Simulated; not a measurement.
**As: what a guessed cell relaxes into**

Aim: relax a trial structure of As and see where it ends.

Computed with an electronic-structure code (DFT PBE, scalar-relativistic, plane waves, PAW, unless a step's input says otherwise).

### Step 1. Starting point

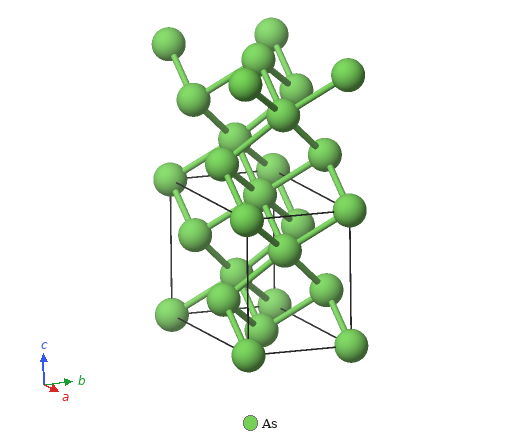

The starting structure, seen slightly off an axis (arsenic green). 1×1×2 cells are drawn. Atoms on the faces are drawn again on the opposite ones. The cell drawn here is the conventional one.

As a file:

```xyz
3
Lattice="3.0819 -1.7365 0.0000 3.0819 1.7365 0.0000 -0.1277 0.0000 4.2969" Properties=species:S:1:pos:R:3 pbc="T T T"
As    1.8708    0.0000    2.9392
As    4.1653    0.0000    1.3577
As    0.0000    0.0000    0.0000
```

Recipe of the guess: 5-, 6-connected net of one element (C2/m, No. 12). The dimensions are guesses.

### Step 2. The guess as it stands, on a coarse mesh

Input file input.yaml:

```yaml
crystal:
  lattice:
    - [3.08188255, -1.73654697, 0.0]
    - [3.08188255, 1.73654697, 0.0]
    - [-0.12774967, 0.0, 4.2969116]
  atoms:
    - { symbol: As, position: [0.317687, 0.317687, 0.68403202] }
    - { symbol: As, position: [0.682313, 0.682313, 0.31596798] }
    - { symbol: As, position: [0.0, 0.0, 0.0] }
basis:
  ecutwfc: 420
kpoints:
  mp_grid: { grid: [6, 6, 4] }
hamiltonian:
  xc: pbe
scf:
  occupations: { method: gaussian, width: 0.1 }
  lower_state_search: "off"
output:
  forces: true
  stress: true
  eigenvalues: true
```

Command:

```sh
dft run input.yaml --threads 1 --pin off --max-ram 2560MiB --backend cpu --events-out ev --progress --plain --runs-dir out
```

The log of the run:

```text
[... 29 lines left out ...]
SCF 1 converged in 7 iterations: F = -14566.261541 eV  dr2 = 3.42e-8
SCF converged after 7 iterations
Free energy (F): -14566.261541 eV
Harris-Foulkes:  -14566.261541 eV  (|F-HF|=5.14e-8)
Internal energy: -14566.252552 eV  (E = F + TS)
E sigma→0 (E₀):  -14566.257047 eV
Entropy (-TS):   -0.008989 eV (-2.996 meV/atom)
Fermi energy:    16.769539 eV
--- Per-component energies (eV) ---
  E_band       = -450.516285
  E_kinetic    = 324.891672
  E_local      = -3971.895483  (includes V_loc(G=0)·N_el)
  E_nonlocal   = -2010.083753
  E_hartree    = 2379.063398
  E_xc         = -245.306578
  E_vxc        = -248.068927  (∫ρ·V_xc dr)
  E_paw        = -5505.651937  (= ΣΔE_a)
  E_vpaw       = 696.505525  (= ΣTr[D̂ρ^β])
  E_aug_tail   = 0.000019  (compensation charges beyond the density's cutoff)
  E_ewald      = -5537.269890
  E_smearing   = -0.008989  (= −TS)
  E_closure    = 0.000000  (closes the sum)
  Σ components = -14566.261541   (vs F -14566.261541, Δ=0.00e0)
--- Forces (eV/Å), atoms counted from 1 ---
  atom   1  As     1.07644741     0.00000000    -1.39398193
  atom   2  As    -1.07644741     0.00000000     1.39398193
  atom   3  As     0.00000000     0.00000000     0.00000000
  max |Σ_I F_I| component: 0.00e0 eV/Å
--- Stress (GPa, compression-positive) ---
       42.774490       0.000000       1.050275
        0.000000      42.868166       0.000000
        1.050273       0.000000      42.907576
  P = ⅓ Tr σ = 42.8501 GPa (428.501 kbar)
--- Band table (eV; the first three rows and the last of 47) ---
  k-point 0: bands = ["-19.9188", "-19.9093", "-19.8410", "-19.8373", "-19.8266", "-19.6552", "-19.6334", "-19.6213", "-19.6195", "-19.5861", "-19.5729", "-19.5660", "-19.5604", "-19.5600", "-19.5476", "-1.1030", "6.2757", "6.7241", "13.7098", "14.3486", "14.6803", "15.2720", "16.7323", "17.3495", "21.0216", "22.0249", "22.1105"]
  k-point 1: bands = ["-19.9116", "-19.8962", "-19.8420", "-19.8390", "-19.8295", "-19.6769", "-19.6479", "-19.6278", "-19.6135", "-19.6130", "-19.5776", "-19.5717", "-19.5702", "-19.5197", "-19.5181", "-0.6326", "3.2998", "10.3053", "13.9076", "14.1516", "15.5132", "15.5967", "16.4206", "17.6891", "19.3423", "19.8183", "20.6308"]
  k-point 2: bands = ["-19.9038", "-19.8799", "-19.8428", "-19.8408", "-19.8323", "-19.7120", "-19.6543", "-19.6391", "-19.6062", "-19.6057", "-19.5826", "-19.5773", "-19.5762", "-19.5017", "-19.4995", "0.4343", "1.3074", "13.9058", "14.0356", "14.1220", "14.3343", "16.2337", "17.2208", "17.3326", "17.9062", "18.7031", "18.9949"]
  k-point 46: bands = ["-19.8990", "-19.8620", "-19.8312", "-19.8234", "-19.8213", "-19.6558", "-19.6395", "-19.6156", "-19.6149", "-19.6077", "-19.5885", "-19.5820", "-19.5788", "-19.5711", "-19.5517", "3.0255", "4.4753", "4.6000", "7.6468", "12.7224", "13.4795", "14.2791", "14.6749", "20.4112", "21.4389", "24.1127", "24.1687"]
```

Wall time 3.2 s (1 thread of Arm Neoverse V1, shared host); peak memory 0.32 GiB.

The probe gives pressure 42.9 GPa, largest force 1.76 eV/Å, gap on this mesh none (metal). A guess like this is first relaxed loosely on the coarse mesh.

### Step 3. A loose first relaxation

Changes to input.yaml since step 2:

```diff
@@ -22 +22,6 @@
   eigenvalues: true
+relax:
+  adjacent_minimum: "off"
+  f_tol: 0.04
+  max_steps: 70
+  cell: { stress_tol: 0.4 }
```

Command:

```sh
dft run input.yaml --threads 1 --pin off --max-ram 2560MiB --backend cpu --events-out ev --progress --plain --runs-dir out
```

The log of the run:

```text
Warning: RAYON_NUM_THREADS=1 ignored (pool sized by the plan → 1); use --threads N
Engine: dft, aarch64-unknown-linux-gnu
Pseudopotentials: kind: paw
Pseudopotential: As, paw, valence charge 15, recommended cutoff 420 eV (normal), As.paw
Functional definition: PBE
  parameter kappa = 0.804
  parameter beta = 0.06672455060314922
  exchange = pbe_x(kappa = kappa, mu = beta*pi^2/3)
  correlation = pbe_c(beta = beta)
Crystal: 3 atoms, lattice volume = 45.993 Å³
Basis set: ecut = 420 eV, 897 PW (Γ), exchange–correlation on 48×48×60 points (8 copies of the dense FFT grid, shifted against one another)
Bands: 27, of which v1, the nominal top of the filled ones, is band 23 counted from 1 (22 counted from 0)
Symmetry: 4 space group operations
Space group: C2/m (ITA 12), of the structure as read, at distance tolerance 3.6e-5 Å
k-points: 47 of 144
Non-local potential: As, projectors of the file, l = 0: 2, l = 1: 2, l = 2: 3, l = 3: 1
PAW form: soft (Blöchl's): semilocal exchange-correlation on the pseudo side does not see the compensation charge
PAW one-centre angular grid: As, 590 points (default); XC on 64 Gauss nodes
Initial density: superposition of atomic densities (neutral atoms: chi_scale 0, normalization atom), corrected by the library's trained network
Initial wavefunctions: pseudopotential atomic-orbital guess
Functional: x = pbe(κ = 0.804, μ = 0.2195149727645171), c = pbe(β = 0.06672455060314922)
SCF iter   1: F=—  HF=-14566.262548 eV  |F-HF|=—  |Δ(HF+E_count)|=         —  Δρ=3.06e-3  dr2=3.36e-3  ethr=1.77e-3  ⟨swp⟩=5.3  Hψ=5115  notcnv=0
preconditioner: auto → Kerker (q_TF=auto, 2.718 Å⁻¹)  [metal: Δε(μ)=0.043 eV  Ē_g=30.594 eV  σ=0.100 eV  W_gap=0.24  n_scr=20 (ndim 8)  ℏωp=36.7 eV  f_vac=0.000  D(μ)=1.77/eV (n_scr^D=20)]
SCF iter   2: F=—  HF=-14566.261702 eV  |F-HF|=—  |Δ(HF+E_count)|=   8.46e-4  Δρ=1.98e-3  dr2=1.47e-3  ethr=7.47e-6  ⟨swp⟩=1.4  Hψ=1896  notcnv=0
SCF iter   3: F=—  HF=-14566.261731 eV  |F-HF|=—  |Δ(HF+E_count)|=   2.89e-5  Δρ=5.82e-4  dr2=1.87e-4  ethr=3.26e-6  ⟨swp⟩=2.7  Hψ=2284  notcnv=0
SCF iter   4: F=—  HF=-14566.261549 eV  |F-HF|=—  |Δ(HF+E_count)|=   1.82e-4  Δρ=2.61e-4  dr2=3.09e-5  ethr=4.16e-7  ⟨swp⟩=2.0  Hψ=2307  notcnv=0
SCF iter   5: F=—  HF=-14566.261544 eV  |F-HF|=—  |Δ(HF+E_count)|=   4.51e-6  Δρ=6.09e-5  dr2=1.14e-6  ethr=6.86e-8  ⟨swp⟩=2.0  Hψ=2308  notcnv=0
SCF iter   6: F=—  HF=-14566.261541 eV  |F-HF|=—  |Δ(HF+E_count)|=   2.88e-6  Δρ=1.99e-5  dr2=1.73e-7  ethr=2.53e-9  ⟨swp⟩=2.0  Hψ=2308  notcnv=0
SCF iter   7: F=-14566.261541 eV  HF=-14566.261541 eV  |F-HF|=5.14e-8  |Δ(HF+E_count)|=   1.01e-8  Δρ=9.90e-6  dr2=3.42e-8  ethr=2.22e-10  ⟨swp⟩=6.7  Hψ=5942  notcnv=0
SCF 1 converged in 7 iterations: F = -14566.261541 eV  dr2 = 3.42e-8
relax step   1: F+E_penalty+E_count = -14566.26154124 eV  Δ(F+E_penalty+E_count) = +0.000e0 eV  max|allowed force component| = 1.394e0 eV/Å  Δτ_max = 0.0000 Å  P = +42.850 GPa  Ω = 45.993 Å³  (7 SCF iters, dr2 threshold 1.00e-7 eV, accepted)
Crystal: 3 atoms, lattice volume = 52.684 Å³
Basis set: ecut = 420 eV, 1027 PW (Γ), exchange–correlation on 48×48×60 points (8 copies of the dense FFT grid, shifted against one another)
Initial density: handed on by an earlier stage of this run
Initial wavefunctions: those handed on with the density
iter 1 solved again at ethr=4.43e-5 eV; its pass at ethr=3.10e-3 eV (dr2=1.99e-2 eV) is discarded
SCF iter   1: F=—  HF=-14567.559885 eV  |F-HF|=—  |Δ(HF+E_count)|=         —  Δρ=6.49e-3  dr2=2.00e-2  ethr=4.43e-5  ⟨swp⟩=1.1  Hψ=7787  notcnv=0
preconditioner: auto → Kerker (q_TF=auto, 2.658 Å⁻¹)  [metal: Δε(μ)=0.033 eV  Ē_g=10.305 eV  σ=0.100 eV  W_gap=0.19  n_scr=20 (ndim 8)  ℏωp=19.8 eV  f_vac=0.004  D(μ)=1.85/eV (n_scr^D=20)]
SCF iter   2: F=—  HF=-14567.562413 eV  |F-HF|=—  |Δ(HF+E_count)|=   2.53e-3  Δρ=4.52e-3  dr2=1.03e-2  ethr=4.43e-5  ⟨swp⟩=2.0  Hψ=2011  notcnv=0
SCF iter   3: F=—  HF=-14567.565287 eV  |F-HF|=—  |Δ(HF+E_count)|=   2.87e-3  Δρ=1.29e-3  dr2=1.15e-3  ethr=2.29e-5  ⟨swp⟩=2.2  Hψ=2334  notcnv=0
SCF iter   4: F=—  HF=-14567.565209 eV  |F-HF|=—  |Δ(HF+E_count)|=   7.73e-5  Δρ=5.27e-4  dr2=1.39e-4  ethr=2.55e-6  ⟨swp⟩=2.0  Hψ=2328  notcnv=0
SCF iter   5: F=—  HF=-14567.565365 eV  |F-HF|=—  |Δ(HF+E_count)|=   1.55e-4  Δρ=1.01e-4  dr2=4.52e-6  ethr=3.10e-7  ⟨swp⟩=3.0  Hψ=2265  notcnv=0
SCF iter   6: F=—  HF=-14567.565370 eV  |F-HF|=—  |Δ(HF+E_count)|=   5.51e-6  Δρ=1.95e-5  dr2=1.52e-7  ethr=6.67e-10  ⟨swp⟩=4.1  Hψ=6934  notcnv=0
SCF iter   7: F=-14567.565370 eV  HF=-14567.565370 eV  |F-HF|=7.91e-8  |Δ(HF+E_count)|=   5.54e-8  Δρ=6.83e-6  dr2=2.11e-8  ethr=3.39e-10  ⟨swp⟩=5.9  Hψ=5683  notcnv=0
SCF 2 converged in 7 iterations: F = -14567.565370 eV  dr2 = 2.11e-8
relax step   2: F+E_penalty+E_count = -14567.56536992 eV  Δ(F+E_penalty+E_count) = -1.304e0 eV  max|allowed force component| = 5.269e-1 eV/Å  Δτ_max = 0.0487 Å  P = +16.227 GPa  Ω = 52.684 Å³  energy of the carried Pulay correction = -1.356e-3 eV  (7 SCF iters, dr2 threshold 3.00e-7 eV, accepted)
Crystal: 3 atoms, lattice volume = 57.405 Å³
Basis set: ecut = 420 eV, 1119 PW (Γ), exchange–correlation on 48×48×60 points (8 copies of the dense FFT grid, shifted against one another)
iter 1 solved again at ethr=1.73e-5 eV; its pass at ethr=3.10e-3 eV (dr2=7.79e-3 eV) is discarded
SCF iter   1: F=—  HF=-14567.916288 eV  |F-HF|=—  |Δ(HF+E_count)|=         —  Δρ=3.82e-3  dr2=7.78e-3  ethr=1.73e-5  ⟨swp⟩=1.5  Hψ=7868  notcnv=0
preconditioner: auto → Kerker (q_TF=auto, 2.620 Å⁻¹)  [metal: Δε(μ)=0.017 eV  Ē_g=9.738 eV  σ=0.100 eV  W_gap=0.10  n_scr=20 (ndim 8)  ℏωp=19.0 eV  f_vac=0.004  D(μ)=2.02/eV (n_scr^D=20)]
SCF iter   2: F=—  HF=-14567.917059 eV  |F-HF|=—  |Δ(HF+E_count)|=   7.71e-4  Δρ=2.64e-3  dr2=3.98e-3  ethr=1.73e-5  ⟨swp⟩=1.0  Hψ=1299  notcnv=0
SCF iter   3: F=—  HF=-14567.918079 eV  |F-HF|=—  |Δ(HF+E_count)|=   1.02e-3  Δρ=7.28e-4  dr2=4.20e-4  ethr=8.84e-6  ⟨swp⟩=2.0  Hψ=2329  notcnv=0
SCF iter   4: F=—  HF=-14567.917992 eV  |F-HF|=—  |Δ(HF+E_count)|=   8.75e-5  Δρ=3.32e-4  dr2=6.18e-5  ethr=9.34e-7  ⟨swp⟩=2.0  Hψ=2329  notcnv=0
SCF iter   5: F=—  HF=-14567.918062 eV  |F-HF|=—  |Δ(HF+E_count)|=   7.01e-5  Δρ=6.53e-5  dr2=1.97e-6  ethr=1.37e-7  ⟨swp⟩=2.4  Hψ=2172  notcnv=0
SCF iter   6: F=-14567.918064 eV  HF=-14567.918064 eV  |F-HF|=9.08e-8  |Δ(HF+E_count)|=   2.28e-6  Δρ=1.47e-5  dr2=8.99e-8  ethr=6.67e-10  ⟨swp⟩=7.1  Hψ=6647  notcnv=0
SCF 3 converged in 6 iterations: F = -14567.918064 eV  dr2 = 8.99e-8
relax step   3: F+E_penalty+E_count = -14567.91806420 eV  Δ(F+E_penalty+E_count) = -3.527e-1 eV  max|allowed force component| = 2.200e-1 eV/Å  Δτ_max = 0.0395 Å  P = +5.418 GPa  Ω = 57.405 Å³  energy of the carried Pulay correction = -2.208e-3 eV  (6 SCF iters, dr2 threshold 3.00e-7 eV, accepted)
[... 11 lines left out ...]
relax step   4: F+E_penalty+E_count = -14567.98112409 eV  Δ(F+E_penalty+E_count) = -6.306e-2 eV  max|allowed force component| = 2.333e-2 eV/Å  Δτ_max = 0.0402 Å  P = -0.960 GPa  Ω = 61.524 Å³  energy of the carried Pulay correction = -2.892e-3 eV  (6 SCF iters, dr2 threshold 3.00e-7 eV, accepted)
[... 10 lines left out ...]
relax step   5: F+E_penalty+E_count = -14567.98745833 eV  Δ(F+E_penalty+E_count) = -6.334e-3 eV  max|allowed force component| = 2.187e-3 eV/Å  Δτ_max = 0.0029 Å  P = +0.077 GPa  Ω = 60.763 Å³  energy of the carried Pulay correction = -2.769e-3 eV  (5 SCF iters, dr2 threshold 3.00e-7 eV, accepted)
[... 10 lines left out ...]
relax step   6: F+E_penalty+E_count = -14568.00120948 eV  Δ(F+E_penalty+E_count) = -1.375e-2 eV  max|allowed force component| = 2.189e-3 eV/Å  Δτ_max = 0.0000 Å  P = +0.497 GPa  Ω = 60.763 Å³  stress off target by 7.72e-1 GPa  SCF on the basis re-selected at this cell (its energy is not comparable with the rows above)  (5 SCF iters)
[... 11 lines left out ...]
relax step   7: F+E_penalty+E_count = -14568.00304612 eV  Δ(F+E_penalty+E_count) = -1.837e-3 eV  max|allowed force component| = 2.568e-4 eV/Å  Δτ_max = 0.0002 Å  P = -0.005 GPa  Ω = 61.136 Å³  energy of the carried Pulay correction = -5.776e-5 eV  (5 SCF iters, dr2 threshold 3.00e-7 eV, accepted)
[... 12 lines left out ...]
relax step   8: F+E_penalty+E_count = -14568.00012373 eV  Δ(F+E_penalty+E_count) = +2.922e-3 eV  max|allowed force component| = 3.877e-3 eV/Å  Δτ_max = 0.0009 Å  P = -0.873 GPa  Ω = 61.882 Å³  energy of the carried Pulay correction = -1.844e-4 eV  (7 SCF iters, rejected (line search))
[... 12 lines left out ...]
relax step   9: F+E_penalty+E_count = -14568.00432033 eV  Δ(F+E_penalty+E_count) = -1.274e-3 eV  max|allowed force component| = 2.296e-3 eV/Å  Δτ_max = 0.0004 Å  P = -0.261 GPa  Ω = 61.322 Å³  energy of the carried Pulay correction = -8.847e-5 eV  (7 SCF iters, accepted)
iter 1 solved again at ethr=2.12e-8 eV; its pass at ethr=3.10e-3 eV (dr2=9.56e-6 eV) is discarded
SCF iter   1: F=—  HF=-14568.004426 eV  |F-HF|=—  |Δ(HF+E_count)|=         —  Δρ=2.04e-5  dr2=1.50e-8  ethr=2.12e-8  ⟨swp⟩=3.0  Hψ=7748  notcnv=0
preconditioner: auto → Kerker (q_TF=auto, 2.591 Å⁻¹)  [metal: Δε(μ)=0.053 eV  Ē_g=9.330 eV  σ=0.100 eV  W_gap=0.29  n_scr=20 (ndim 8)  ℏωp=18.4 eV  f_vac=0.001  D(μ)=2.04/eV (n_scr^D=20)]
SCF iter   2: F=—  HF=-14568.004418 eV  |F-HF|=—  |Δ(HF+E_count)|=   7.81e-6  Δρ=1.09e-5  dr2=7.65e-9  ethr=3.34e-11  ⟨swp⟩=2.0  Hψ=2333  notcnv=0
SCF iter   3: F=-14568.004418 eV  HF=-14568.004418 eV  |F-HF|=3.47e-8  |Δ(HF+E_count)|=   3.89e-7  Δρ=3.45e-6  dr2=1.23e-9  ethr=4.27e-12  ⟨swp⟩=3.0  Hψ=4722  notcnv=0
SCF 10 converged in 3 iterations: F = -14568.004418 eV  dr2 = 1.23e-9
relax step  10: F+E_penalty+E_count = -14568.00441828 eV  Δ(F+E_penalty+E_count) = -9.795e-5 eV  max|allowed force component| = 2.296e-3 eV/Å  Δτ_max = 0.0000 Å  P = -0.263 GPa  Ω = 61.322 Å³  stress off target by 3.66e-1 GPa  SCF on the basis re-selected at this cell (its energy is not comparable with the rows above)  (3 SCF iters)
basis re-selected at this cell: Δ(F+E_penalty+E_count) = -9.795e-5 eV, ΔP = -0.002 GPa vs the last step (what re-selecting the basis moved, of the pressure what is left beyond the Pulay correction that the steps carried, after the strain that the cell walked since its last selection, with what the two solves' SCF thresholds leave and, on support functions, any second-order correction that the steps lacked; it is no measure of the basis error at this ecutwfc). This SCF's stress stands 3.66e-1 GPa from its target on what of the cell is left free (relax.cell.stress_tol is 4.00e-1 GPa) and its largest allowed force component is 2.30e-3 eV/Å (relax.f_tol is 4.00e-2 eV/Å): within both
SCF converged after 3 iterations
Free energy (F): -14568.004418 eV
Harris-Foulkes:  -14568.004418 eV  (|F-HF|=3.47e-8)
Internal energy: -14567.994203 eV  (E = F + TS)
E sigma→0 (E₀):  -14567.999310 eV
Entropy (-TS):   -0.010216 eV (-3.405 meV/atom)
Fermi energy:    11.180007 eV
--- Per-component energies (eV) ---
  E_band       = -667.793123
  E_kinetic    = 306.595585
  E_local      = -4731.710080  (includes V_loc(G=0)·N_el)
  E_nonlocal   = -2011.923121
  E_hartree    = 2654.212616
  E_xc         = -237.421916
  E_vxc        = -237.395052  (∫ρ·V_xc dr)
  E_paw        = -5504.165057  (= ΣΔE_a)
  E_vpaw       = 698.217326  (= ΣTr[D̂ρ^β])
  E_aug_tail   = 0.000020  (compensation charges beyond the density's cutoff)
  E_ewald      = -5043.582250
  E_smearing   = -0.010216  (= −TS)
  E_closure    = 0.000000  (closes the sum)
  Σ components = -14568.004418   (vs F -14568.004418, Δ=0.00e0)
--- Forces (eV/Å), atoms counted from 1 ---
  atom   1  As     0.00229626    -0.00000000     0.00064345
  atom   2  As    -0.00229626     0.00000000    -0.00064345
  atom   3  As    -0.00000000     0.00000000     0.00000000
  max |Σ_I F_I| component: 4.34e-19 eV/Å
--- Stress (GPa, compression-positive) ---
       -0.355102       0.000000       0.035054
        0.000000      -0.178535      -0.000000
        0.035054      -0.000000      -0.254696
  P = ⅓ Tr σ = -0.2628 GPa (-2.628 kbar)
--- Band table (eV; the first three rows and the last of 47) ---
  k-point 0: bands = ["-24.8632", "-24.8582", "-24.8090", "-24.8090", "-24.8054", "-24.8053", "-24.8020", "-24.8019", "-24.7716", "-24.7687", "-24.7666", "-24.7639", "-24.7638", "-24.7626", "-24.7626", "-3.5505", "2.0232", "2.0236", "9.5579", "9.5616", "9.8165", "9.8189", "10.7512", "10.7524", "14.9903", "15.2235", "15.2735"]
  k-point 1: bands = ["-24.8545", "-24.8498", "-24.8189", "-24.8145", "-24.8112", "-24.7992", "-24.7959", "-24.7948", "-24.7917", "-24.7885", "-24.7747", "-24.7717", "-24.7696", "-24.7397", "-24.7389", "-3.1768", "-0.2895", "4.5005", "9.2241", "9.5644", "10.0790", "10.3888", "10.5371", "11.4768", "13.7107", "13.7792", "14.2064"]
  k-point 2: bands = ["-24.8306", "-24.8306", "-24.8267", "-24.8265", "-24.8227", "-24.8179", "-24.8147", "-24.7835", "-24.7834", "-24.7803", "-24.7802", "-24.7777", "-24.7777", "-24.7308", "-24.7302", "-2.0711", "-2.0704", "5.9352", "9.1588", "9.2674", "9.6920", "11.8200", "11.8234", "11.8663", "11.8677", "12.6387", "12.6401"]
  k-point 46: bands = ["-24.8545", "-24.8102", "-24.8102", "-24.8033", "-24.8032", "-24.7958", "-24.7948", "-24.7947", "-24.7916", "-24.7891", "-24.7890", "-24.7796", "-24.7650", "-24.7636", "-24.7635", "-0.5014", "0.7293", "0.7324", "4.4584", "8.3678", "8.3696", "8.9062", "8.9075", "14.4687", "14.4702", "17.2014", "17.4303"]
--- Relaxed structure (8 steps of the walk, 7 accepted, 2 SCFs on fresh bases) ---
  F+E_penalty+E_count = -14568.00441828 eV   max|allowed force component| = 2.296e-3 eV/Å   (the final SCF, on the basis selected at the relaxed cell)
  cell:  # Å, volume = 61.3219 Å³
    - [3.294265999722805, -1.9726524172043913, 0.016172105638335484]
    - [3.294265999722805, 1.9726524172043913, 0.016172105638335484]
    - [-0.1140054107652543, 0.0, 4.717640299773701]
  atoms:
    - { symbol: As, position: [0.3332713094447605, 0.3332713094447605, 0.6666491966835087] }
    - { symbol: As, position: [0.6667286905552393, 0.6667286905552393, 0.33335080331649075] }
    - { symbol: As, position: [0.0, 0.0, 0.0] }
```

Wall time 39 s (1 thread of Arm Neoverse V1, shared host); peak memory 0.35 GiB.

Relaxation path:

```csv
step,energy from step 1 (eV/cell),largest force component (eV/Å),pressure (GPa),volume (Å³)
1,0.0000,1.3940,42.85,45.99
2,-1.3038,0.5269,16.23,52.68
3,-1.6565,0.2200,5.42,57.40
4,-1.7196,0.0233,-0.96,61.52
5,-1.7259,0.0022,0.08,60.76
6,-1.7397,0.0022,0.50,60.76
7,-1.7415,0.0003,0.00,61.14
8,-1.7386,0.0039,-0.87,61.88
9,-1.7428,0.0023,-0.26,61.32
10,-1.7429,0.0023,-0.26,61.32
```

Step 1 is the start. Steps 6, 10 each repeat the geometry before them on a plane-wave basis chosen anew, so the energy can jump there without any move. Step 8 was tried and not accepted.

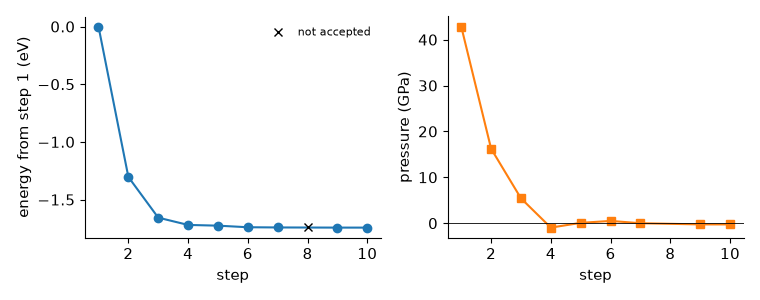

Energy and pressure along the relaxation.

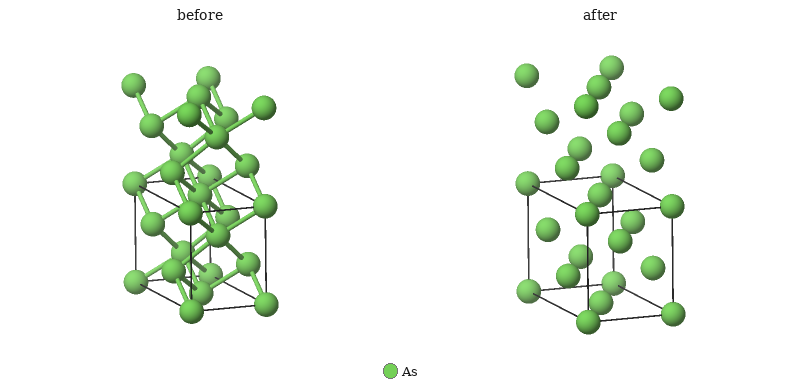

Before and after, at one scale.

Lengths and angles in the start's conventional setting:

|  | before | after | change |
| --- | --- | --- | --- |
| a (Å) | 6.164 | 6.589 | +6.9 % |
| b (Å) | 3.473 | 3.945 | +13.6 % |
| c (Å) | 4.299 | 4.719 | +9.8 % |
| β (°) | 91.70 | 91.10 | -0.7 % |
| volume (Å³/atom) | 15.33 | 20.44 | +33.3 % |
| shortest distance (Å) | 2.416 | 2.726 | +12.8 % |
| space group (0.01 Å) | C2/m | C2/m | same |

The run keeps the 4 symmetry operations of the start, so it could not have lowered the symmetry.

(Continued in part 2 of 2.)
